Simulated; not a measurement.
# AlSiH (singlet): B2PLYP, PBE-QIDH over a scan of the distance Si1–Al2, cc-pVTZ

How well do these functionals follow the top wave-function level for AlSiH (singlet) over a scan of the distance Si1–Al2?

Program: an electronic-structure code, Gaussian basis. Level of theory: cc-pVTZ, all electrons in the functionals, frozen cores in the correlation of double hybrids and RPA. These are calculated values, not measurements.

The runs, in order: B2PLYP, PBE-QIDH, at 2.158 Å; 2.421 Å; 2.647 Å; 2.864 Å; 3.191 Å; 3.629 Å; 4.219 Å; 4.863 Å; 5.826 Å; 7.135 Å; 9.137 Å.

22 further runs of the same task are left out: 4 for a known fault of the program, 1 for a mislabelled method, 12 that didn't finish, 5 set aside as unsound or not needed.

## 1. What is computed

The geometry derives from a PBE0/def2-TZVP stationary point (not a proven minimum). One bond is set to the value named and the two fragments are kept rigid.

3 atoms, charge 0, spin multiplicity 1.

Atoms are counted from 1 here; the program's logs count them from 0.

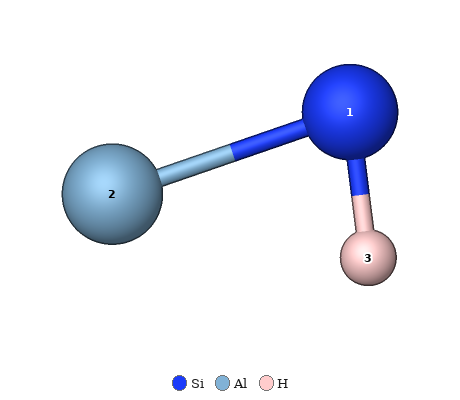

The structure; silicon blue, aluminium light blue, hydrogen pink; atoms are numbered from 1 in the order of the file.

As a file:

```xyz
3
charge 0, multiplicity 1
Si    0.00000   -0.06601    1.27771
Al    0.00000    0.01436   -1.36759
H     0.00000    1.45501    1.00660
```

No dispersion term is added.

The geometry shown and the zero of energy belong to the point 2.647 Å. The yardstick, UCCSD(T), and other wave-function levels (R restricted, U unrestricted, valence and pair active spaces) come from earlier runs.

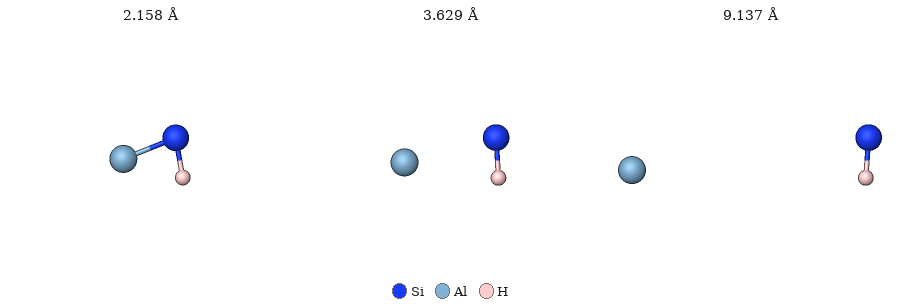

Three points of the scan; sticks are drawn by distance.

## 2. B2PLYP, 2.158 Å

Input file in.yaml:

```yaml
crystal:
  periodic: [false, false, false]
  atoms:
    - {symbol: Si, position_ang: [0.000000, -0.058872, 1.042757]}
    - {symbol: Al, position_ang: [0.000000, 0.006659, -1.114248]}
    - {symbol: H, position_ang: [0.000000, 1.462151, 0.771646]}
basis:
  gaussian: {orbitals: cc-pVTZ}
magnetization: {spin_polarized: true, initial_magnetization: 0}
hamiltonian: {xc: {name: B2PLYP}}
correlation: {electrons: outside_noble_gas}
```

Command:

```bash
$ dft run in.yaml --threads 1 --pin off --events-out ev --progress --plain --max-ram 2393MiB
```

What it wrote:

```text
Functional definition: B2PLYP
  name "B2PLYP"
  cite "Grimme, J. Chem. Phys. 124, 034108 (2006) doi:10.1063/1.2148954"
  cite "Becke, Phys. Rev. A 38, 3098 (1988) doi:10.1103/PhysRevA.38.3098"
  cite "Lee, Yang & Parr, Phys. Rev. B 37, 785 (1988) doi:10.1103/PhysRevB.37.785"
  parameter a = 0.53
  parameter c = 0.27
  exchange = (1 - a)*b88_x + a*exact_x
  correlation = (1 - c)*lyp_c + c*(mp2_os + mp2_ss)
502 factors; integrals over basis functions are off by at most 9.6e-4 eV
mean field evaluation 1: about -14477.6693 eV, gradient 1.2e1 eV
mean field evaluation 2: about -14477.7942 eV, gradient 1.2e1 eV
mean field evaluation 4: about -14479.4340 eV, gradient 1.8e0 eV
mean field evaluation 8: about -14479.4687 eV, gradient 1.1e-1 eV
mean field evaluation 16: about -14479.4690 eV, gradient 3.6e-4 eV
mean field evaluation 32: about -14479.4694 eV, gradient 7.1e-2 eV
mean field evaluation 64: about -14480.1181 eV, gradient 7.5e-1 eV
mean field evaluation 96: about -14479.4692 eV, gradient 2.2e-2 eV
mean field evaluation 128: about -14480.1571 eV, gradient 8.9e-1 eV
mean field evaluation 160: about -14480.0754 eV, gradient 2.2e0 eV
mean field -14480.18643125 eV, -532.1370363254 hartree, gradient 2.7e-6 eV, S^2 1.034487; 8 other end points of the search recorded, 0 dependent functions left out
10 core orbitals not correlated: weight in the atoms' cores, before any rotation towards them, 1.000 or more for the frozen orbitals, at most 0.000 for the correlated occupied ones
reference -14480.18654913 eV, -532.1370406575 hartree; 4, 4 occupied and 68, 68 virtual orbitals, 502 factors
second order -5.10591069 eV of doubles, -0.00000000 eV of singles
Total energy: -14481.56514501 eV, -532.1877031218 hartree
```

Wall time 13 s (1 thread of AMD EPYC 9R45, shared host).

From the report: ⟨S²⟩ of the determinant 1.034 (pure singlet: 0.00). The determinant is far from a pure spin state, so its energy mixes those of several spin states (harmless only where they are near-degenerate, as at dissociation).

## 3. B2PLYP, 2.421 Å

Input file in.yaml:

```yaml
crystal:
  periodic: [false, false, false]
  atoms:
    - {symbol: Si, position_ang: [0.000000, -0.062715, 1.169246]}
    - {symbol: Al, position_ang: [0.000000, 0.010803, -1.250638]}
    - {symbol: H, position_ang: [0.000000, 1.458308, 0.898135]}
basis:
  gaussian: {orbitals: cc-pVTZ}
magnetization: {spin_polarized: true, initial_magnetization: 0}
hamiltonian: {xc: {name: B2PLYP}}
correlation: {electrons: outside_noble_gas}
```

Same command.

What it wrote, cut to the lines that bear on the results:

```text
Functional definition: B2PLYP
  name "B2PLYP"
  cite "Grimme, J. Chem. Phys. 124, 034108 (2006) doi:10.1063/1.2148954"
  cite "Becke, Phys. Rev. A 38, 3098 (1988) doi:10.1103/PhysRevA.38.3098"
  cite "Lee, Yang & Parr, Phys. Rev. B 37, 785 (1988) doi:10.1103/PhysRevB.37.785"
[...]
503 factors; integrals over basis functions are off by at most 1.1e-3 eV
[...]
mean field -14480.56193613 eV, -532.1508358754 hartree, gradient 8.7e-10 eV, S^2 1.067678; 15 other end points of the search recorded, 0 dependent functions left out
10 core orbitals not correlated: weight in the atoms' cores, before any rotation towards them, 1.000 or more for the frozen orbitals, at most 0.000 for the correlated occupied ones
reference -14480.56205571 eV, -532.1508402697 hartree; 4, 4 occupied and 68, 68 virtual orbitals, 503 factors
second order -4.86740614 eV of doubles, -0.00000000 eV of singles
Total energy: -14481.87625536 eV, -532.1991362163 hartree
```

It took 23 s on 1 thread of AMD EPYC 9R45, shared host.

From the report: ⟨S²⟩ of the determinant 1.068 (pure singlet: 0.00). The determinant is far from a pure spin state, so its energy mixes those of several spin states (harmless only where they are near-degenerate, as at dissociation).

## 4. B2PLYP, 2.647 Å

Input file in.yaml:

```yaml
crystal:
  periodic: [false, false, false]
  atoms:
    - {symbol: Si, position_ang: [0.000000, -0.066010, 1.277710]}
    - {symbol: Al, position_ang: [0.000000, 0.014356, -1.367591]}
    - {symbol: H, position_ang: [0.000000, 1.455013, 1.006599]}
basis:
  gaussian: {orbitals: cc-pVTZ}
magnetization: {spin_polarized: true, initial_magnetization: 0}
hamiltonian: {xc: {name: B2PLYP}}
correlation: {electrons: outside_noble_gas}
```

Same command.

What it wrote, cut to the lines that bear on the results:

```text
Functional definition: B2PLYP
  name "B2PLYP"
  cite "Grimme, J. Chem. Phys. 124, 034108 (2006) doi:10.1063/1.2148954"
  cite "Becke, Phys. Rev. A 38, 3098 (1988) doi:10.1103/PhysRevA.38.3098"
  cite "Lee, Yang & Parr, Phys. Rev. B 37, 785 (1988) doi:10.1103/PhysRevB.37.785"
[...]
503 factors; integrals over basis functions are off by at most 1.3e-3 eV
[...]
mean field -14480.50246773 eV, -532.1486504521 hartree, gradient 1.7e-6 eV, S^2 1.006636; 14 other end points of the search recorded, 0 dependent functions left out
10 core orbitals not correlated: weight in the atoms' cores, before any rotation towards them, 1.000 or more for the frozen orbitals, at most 0.000 for the correlated occupied ones
reference -14480.50259024 eV, -532.1486549540 hartree; 4, 4 occupied and 68, 68 virtual orbitals, 503 factors
second order -4.80641018 eV of doubles, -0.00000000 eV of singles
Total energy: -14481.80032099 eV, -532.1963456794 hartree
```

Wall time 9 s (1 thread of AMD EPYC 9R45, shared host).

From the report: ⟨S²⟩ of the determinant 1.007 (pure singlet: 0.00). The determinant is far from a pure spin state, so its energy mixes those of several spin states (harmless only where they are near-degenerate, as at dissociation).

## 5. B2PLYP, 2.864 Å

Input file in.yaml:

```yaml
crystal:
  periodic: [false, false, false]
  atoms:
    - {symbol: Si, position_ang: [0.000000, -0.069187, 1.382306]}
    - {symbol: Al, position_ang: [0.000000, 0.017783, -1.480374]}
    - {symbol: H, position_ang: [0.000000, 1.451836, 1.111195]}
basis:
  gaussian: {orbitals: cc-pVTZ}
magnetization: {spin_polarized: true, initial_magnetization: 0}
hamiltonian: {xc: {name: B2PLYP}}
correlation: {electrons: outside_noble_gas}
```

The command is unchanged.

What it wrote, cut to the lines that bear on the results:

```text
Functional definition: B2PLYP
  name "B2PLYP"
  cite "Grimme, J. Chem. Phys. 124, 034108 (2006) doi:10.1063/1.2148954"
  cite "Becke, Phys. Rev. A 38, 3098 (1988) doi:10.1103/PhysRevA.38.3098"
  cite "Lee, Yang & Parr, Phys. Rev. B 37, 785 (1988) doi:10.1103/PhysRevB.37.785"
[...]
505 factors; integrals over basis functions are off by at most 9.7e-4 eV
[...]
mean field -14480.29826084 eV, -532.1411459872 hartree, gradient 9.3e-6 eV, S^2 0.935456; 9 other end points of the search recorded, 0 dependent functions left out
10 core orbitals not correlated: weight in the atoms' cores, before any rotation towards them, 1.000 or more for the frozen orbitals, at most 0.000 for the correlated occupied ones
reference -14480.29838577 eV, -532.1411505783 hartree; 4, 4 occupied and 68, 68 virtual orbitals, 505 factors
second order -4.81400355 eV of doubles, -0.00000000 eV of singles
Total energy: -14481.59816673 eV, -532.1889166475 hartree
```

Run time: 7 s. Hardware: 1 thread of AMD EPYC 9R45, shared host.

From the report: ⟨S²⟩ of the determinant 0.935 (pure singlet: 0.00). The determinant is far from a pure spin state, so its energy mixes those of several spin states (harmless only where they are near-degenerate, as at dissociation).

From 2.647 Å: +4.7 kcal/mol.

## 6. B2PLYP, 3.191 Å

Input file in.yaml:

```yaml
crystal:
  periodic: [false, false, false]
  atoms:
    - {symbol: Si, position_ang: [0.000000, -0.073965, 1.539575]}
    - {symbol: Al, position_ang: [0.000000, 0.022935, -1.649953]}
    - {symbol: H, position_ang: [0.000000, 1.447058, 1.268464]}
basis:
  gaussian: {orbitals: cc-pVTZ}
magnetization: {spin_polarized: true, initial_magnetization: 0}
hamiltonian: {xc: {name: B2PLYP}}
correlation: {electrons: outside_noble_gas}
```

Same command.

What it wrote, cut to the lines that bear on the results:

```text
Functional definition: B2PLYP
  name "B2PLYP"
  cite "Grimme, J. Chem. Phys. 124, 034108 (2006) doi:10.1063/1.2148954"
  cite "Becke, Phys. Rev. A 38, 3098 (1988) doi:10.1103/PhysRevA.38.3098"
  cite "Lee, Yang & Parr, Phys. Rev. B 37, 785 (1988) doi:10.1103/PhysRevB.37.785"
[...]
503 factors; integrals over basis functions are off by at most 8.7e-4 eV
[...]
mean field -14479.89477214 eV, -532.1263180509 hartree, gradient 5.0e-6 eV, S^2 0.852358; 11 other end points of the search recorded, 0 dependent functions left out
10 core orbitals not correlated: weight in the atoms' cores, before any rotation towards them, 1.000 or more for the frozen orbitals, at most 0.000 for the correlated occupied ones
reference -14479.89490057 eV, -532.1263227708 hartree; 4, 4 occupied and 68, 68 virtual orbitals, 503 factors
second order -4.86866809 eV of doubles, -0.00000000 eV of singles
Total energy: -14481.20944096 eV, -532.1746312388 hartree
```

It took 8 s on 1 thread of AMD EPYC 9R45, shared host.

From the report: ⟨S²⟩ of the determinant 0.852 (pure singlet: 0.00). The determinant is far from a pure spin state, so its energy mixes those of several spin states (harmless only where they are near-degenerate, as at dissociation).

From 2.647 Å: +13.6 kcal/mol.

## 7. B2PLYP, 3.629 Å

Input file in.yaml:

```yaml
crystal:
  periodic: [false, false, false]
  atoms:
    - {symbol: Si, position_ang: [0.000000, -0.080365, 1.750230]}
    - {symbol: Al, position_ang: [0.000000, 0.029835, -1.877096]}
    - {symbol: H, position_ang: [0.000000, 1.440658, 1.479119]}
basis:
  gaussian: {orbitals: cc-pVTZ}
magnetization: {spin_polarized: true, initial_magnetization: 0}
hamiltonian: {xc: {name: B2PLYP}}
correlation: {electrons: outside_noble_gas}
```

Launched as before.

What it wrote, cut to the lines that bear on the results:

```text
Functional definition: B2PLYP
  name "B2PLYP"
  cite "Grimme, J. Chem. Phys. 124, 034108 (2006) doi:10.1063/1.2148954"
  cite "Becke, Phys. Rev. A 38, 3098 (1988) doi:10.1103/PhysRevA.38.3098"
  cite "Lee, Yang & Parr, Phys. Rev. B 37, 785 (1988) doi:10.1103/PhysRevB.37.785"
[...]
497 factors; integrals over basis functions are off by at most 9.7e-4 eV
[...]
mean field -14479.36378120 eV, -532.1068044940 hartree, gradient 2.4e-6 eV, S^2 0.912161; 14 other end points of the search recorded, 0 dependent functions left out
10 core orbitals not correlated: weight in the atoms' cores, before any rotation towards them, 1.000 or more for the frozen orbitals, at most 0.000 for the correlated occupied ones
reference -14479.36391412 eV, -532.1068093787 hartree; 4, 4 occupied and 68, 68 virtual orbitals, 497 factors
second order -4.65321254 eV of doubles, -0.00000000 eV of singles
Total energy: -14480.62028151 eV, -532.1529800285 hartree
```

Wall time 15 s (1 thread of AMD EPYC 9R45, shared host).

From the report: ⟨S²⟩ of the determinant 0.912 (pure singlet: 0.00). The determinant is far from a pure spin state, so its energy mixes those of several spin states (harmless only where they are near-degenerate, as at dissociation).

From 2.647 Å: +27.2 kcal/mol.

## 8. B2PLYP, 4.219 Å

Input file in.yaml:

```yaml
crystal:
  periodic: [false, false, false]
  atoms:
    - {symbol: Si, position_ang: [0.000000, -0.549713, 1.496055]}
    - {symbol: Al, position_ang: [0.000000, -0.421596, -2.720999]}
    - {symbol: H, position_ang: [0.000000, 0.971310, 1.224944]}
basis:
  gaussian: {orbitals: cc-pVTZ}
magnetization: {spin_polarized: true, initial_magnetization: 0}
hamiltonian: {xc: {name: B2PLYP}}
correlation: {electrons: outside_noble_gas}
```

Same command.

What it wrote, cut to the lines that bear on the results:

```text
Functional definition: B2PLYP
  name "B2PLYP"
  cite "Grimme, J. Chem. Phys. 124, 034108 (2006) doi:10.1063/1.2148954"
  cite "Becke, Phys. Rev. A 38, 3098 (1988) doi:10.1103/PhysRevA.38.3098"
  cite "Lee, Yang & Parr, Phys. Rev. B 37, 785 (1988) doi:10.1103/PhysRevB.37.785"
[...]
497 factors; integrals over basis functions are off by at most 8.9e-4 eV
[...]
mean field -14479.02354562 eV, -532.0943010669 hartree, gradient 7.5e-9 eV, S^2 1.023213; 13 other end points of the search recorded, 0 dependent functions left out
10 core orbitals not correlated: weight in the atoms' cores, before any rotation towards them, 1.000 or more for the frozen orbitals, at most 0.000 for the correlated occupied ones
reference -14479.02368410 eV, -532.0943061561 hartree; 4, 4 occupied and 68, 68 virtual orbitals, 497 factors
second order -4.29015414 eV of doubles, -0.00000000 eV of singles
Total energy: -14480.18202572 eV, -532.1368744254 hartree
```

Run time: 15 s. Hardware: 1 thread of AMD EPYC 9R45, shared host.

From the report: ⟨S²⟩ of the determinant 1.023 (pure singlet: 0.00). The determinant is far from a pure spin state, so its energy mixes those of several spin states (harmless only where they are near-degenerate, as at dissociation).

From 2.647 Å: +37.3 kcal/mol.

## 9. B2PLYP, 4.863 Å

Input file in.yaml:

```yaml
crystal:
  periodic: [false, false, false]
  atoms:
    - {symbol: Si, position_ang: [0.000000, -0.556232, 1.710623]}
    - {symbol: Al, position_ang: [0.000000, -0.408559, -3.150135]}
    - {symbol: H, position_ang: [0.000000, 0.964791, 1.439512]}
basis:
  gaussian: {orbitals: cc-pVTZ}
magnetization: {spin_polarized: true, initial_magnetization: 0}
hamiltonian: {xc: {name: B2PLYP}}
correlation: {electrons: outside_noble_gas}
```

The command is unchanged.

What it wrote, cut to the lines that bear on the results:

```text
Functional definition: B2PLYP
  name "B2PLYP"
  cite "Grimme, J. Chem. Phys. 124, 034108 (2006) doi:10.1063/1.2148954"
  cite "Becke, Phys. Rev. A 38, 3098 (1988) doi:10.1103/PhysRevA.38.3098"
  cite "Lee, Yang & Parr, Phys. Rev. B 37, 785 (1988) doi:10.1103/PhysRevB.37.785"
[...]
497 factors; integrals over basis functions are off by at most 6.6e-4 eV
[...]
mean field -14478.85921877 eV, -532.0882621664 hartree, gradient 1.4e-6 eV, S^2 1.018993; 12 other end points of the search recorded, 0 dependent functions left out
10 core orbitals not correlated: weight in the atoms' cores, before any rotation towards them, 1.000 or more for the frozen orbitals, at most 0.000 for the correlated occupied ones
reference -14478.85936236 eV, -532.0882674433 hartree; 4, 4 occupied and 68, 68 virtual orbitals, 497 factors
second order -4.18925815 eV of doubles, -0.00000000 eV of singles
Total energy: -14479.99046206 eV, -532.1298345906 hartree
```

Run time: 13 s. Hardware: 1 thread of AMD EPYC 9R45, shared host.

From the report: ⟨S²⟩ of the determinant 1.019 (pure singlet: 0.00). The determinant is far from a pure spin state, so its energy mixes those of several spin states (harmless only where they are near-degenerate, as at dissociation).

From 2.647 Å: +41.7 kcal/mol.

## 10. B2PLYP, 5.826 Å

Input file in.yaml:

```yaml
crystal:
  periodic: [false, false, false]
  atoms:
    - {symbol: Si, position_ang: [0.000000, -0.565980, 2.031475]}
    - {symbol: Al, position_ang: [0.000000, -0.389064, -3.791838]}
    - {symbol: H, position_ang: [0.000000, 0.955043, 1.760364]}
basis:
  gaussian: {orbitals: cc-pVTZ}
magnetization: {spin_polarized: true, initial_magnetization: 0}
hamiltonian: {xc: {name: B2PLYP}}
correlation: {electrons: outside_noble_gas}
```

Same command.

What it wrote, cut to the lines that bear on the results:

```text
Functional definition: B2PLYP
  name "B2PLYP"
  cite "Grimme, J. Chem. Phys. 124, 034108 (2006) doi:10.1063/1.2148954"
  cite "Becke, Phys. Rev. A 38, 3098 (1988) doi:10.1103/PhysRevA.38.3098"
  cite "Lee, Yang & Parr, Phys. Rev. B 37, 785 (1988) doi:10.1103/PhysRevB.37.785"
[...]
497 factors; integrals over basis functions are off by at most 6.6e-4 eV
[...]
mean field -14478.77242775 eV, -532.0850726554 hartree, gradient 2.1e-6 eV, S^2 1.018181; 11 other end points of the search recorded, 0 dependent functions left out
10 core orbitals not correlated: weight in the atoms' cores, before any rotation towards them, 1.000 or more for the frozen orbitals, at most 0.000 for the correlated occupied ones
reference -14478.77258286 eV, -532.0850783555 hartree; 4, 4 occupied and 68, 68 virtual orbitals, 497 factors
second order -4.12607302 eV of doubles, -0.00000000 eV of singles
Total energy: -14479.88662257 eV, -532.1260185599 hartree
```

It took 16 s on 1 thread of AMD EPYC 9R45, shared host.

From the report: ⟨S²⟩ of the determinant 1.018 (pure singlet: 0.00). The determinant is far from a pure spin state, so its energy mixes those of several spin states (harmless only where they are near-degenerate, as at dissociation).

From 2.647 Å: +44.1 kcal/mol.

## 11. B2PLYP, 7.135 Å

Input file in.yaml:

```yaml
crystal:
  periodic: [false, false, false]
  atoms:
    - {symbol: Si, position_ang: [0.000000, -0.579230, 2.467607]}
    - {symbol: Al, position_ang: [0.000000, -0.362564, -4.664103]}
    - {symbol: H, position_ang: [0.000000, 0.941793, 2.196496]}
basis:
  gaussian: {orbitals: cc-pVTZ}
magnetization: {spin_polarized: true, initial_magnetization: 0}
hamiltonian: {xc: {name: B2PLYP}}
correlation: {electrons: outside_noble_gas}
```

Same command.

What it wrote, cut to the lines that bear on the results:

```text
Functional definition: B2PLYP
  name "B2PLYP"
  cite "Grimme, J. Chem. Phys. 124, 034108 (2006) doi:10.1063/1.2148954"
  cite "Becke, Phys. Rev. A 38, 3098 (1988) doi:10.1103/PhysRevA.38.3098"
  cite "Lee, Yang & Parr, Phys. Rev. B 37, 785 (1988) doi:10.1103/PhysRevB.37.785"
[...]
497 factors; integrals over basis functions are off by at most 6.6e-4 eV
[...]
mean field -14478.74729831 eV, -532.0841491654 hartree, gradient 2.2e-10 eV, S^2 1.018215; 10 other end points of the search recorded, 0 dependent functions left out
10 core orbitals not correlated: weight in the atoms' cores, before any rotation towards them, 1.000 or more for the frozen orbitals, at most 0.000 for the correlated occupied ones
reference -14478.74745845 eV, -532.0841550504 hartree; 4, 4 occupied and 68, 68 virtual orbitals, 497 factors
second order -4.11025882 eV of doubles, -0.00000000 eV of singles
Total energy: -14479.85722833 eV, -532.1249383414 hartree
```

Wall time 20 s (1 thread of AMD EPYC 9R45, shared host).

From the report: ⟨S²⟩ of the determinant 1.018 (pure singlet: 0.00). The determinant is far from a pure spin state, so its energy mixes those of several spin states (harmless only where they are near-degenerate, as at dissociation).

From 2.647 Å: +44.8 kcal/mol.

## 12. B2PLYP, 9.137 Å

Input file in.yaml:

```yaml
crystal:
  periodic: [false, false, false]
  atoms:
    - {symbol: Si, position_ang: [0.000000, -0.599494, 3.134632]}
    - {symbol: Al, position_ang: [0.000000, -0.322034, -5.998154]}
    - {symbol: H, position_ang: [0.000000, 0.921529, 2.863521]}
basis:
  gaussian: {orbitals: cc-pVTZ}
magnetization: {spin_polarized: true, initial_magnetization: 0}
hamiltonian: {xc: {name: B2PLYP}}
correlation: {electrons: outside_noble_gas}
```

Launched as before.

What it wrote, cut to the lines that bear on the results:

```text
Functional definition: B2PLYP
  name "B2PLYP"
  cite "Grimme, J. Chem. Phys. 124, 034108 (2006) doi:10.1063/1.2148954"
  cite "Becke, Phys. Rev. A 38, 3098 (1988) doi:10.1103/PhysRevA.38.3098"
  cite "Lee, Yang & Parr, Phys. Rev. B 37, 785 (1988) doi:10.1103/PhysRevB.37.785"
[...]
497 factors; integrals over basis functions are off by at most 6.6e-4 eV
[...]
mean field -14478.74101563 eV, -532.0839182811 hartree, gradient 5.2e-11 eV, S^2 1.018223; 9 other end points of the search recorded, 0 dependent functions left out
10 core orbitals not correlated: weight in the atoms' cores, before any rotation towards them, 1.000 or more for the frozen orbitals, at most 0.000 for the correlated occupied ones
reference -14478.74119981 eV, -532.0839250499 hartree; 4, 4 occupied and 68, 68 virtual orbitals, 497 factors
second order -4.10868522 eV of doubles, -0.00000000 eV of singles
Total energy: -14479.85054482 eV, -532.1246927270 hartree
```

Wall time 17 s (1 thread of AMD EPYC 9R45, shared host).

From the report: ⟨S²⟩ of the determinant 1.018 (pure singlet: 0.00). The determinant is far from a pure spin state, so its energy mixes those of several spin states (harmless only where they are near-degenerate, as at dissociation).

From 2.647 Å: +45.0 kcal/mol.

[end of part 1 of 2]
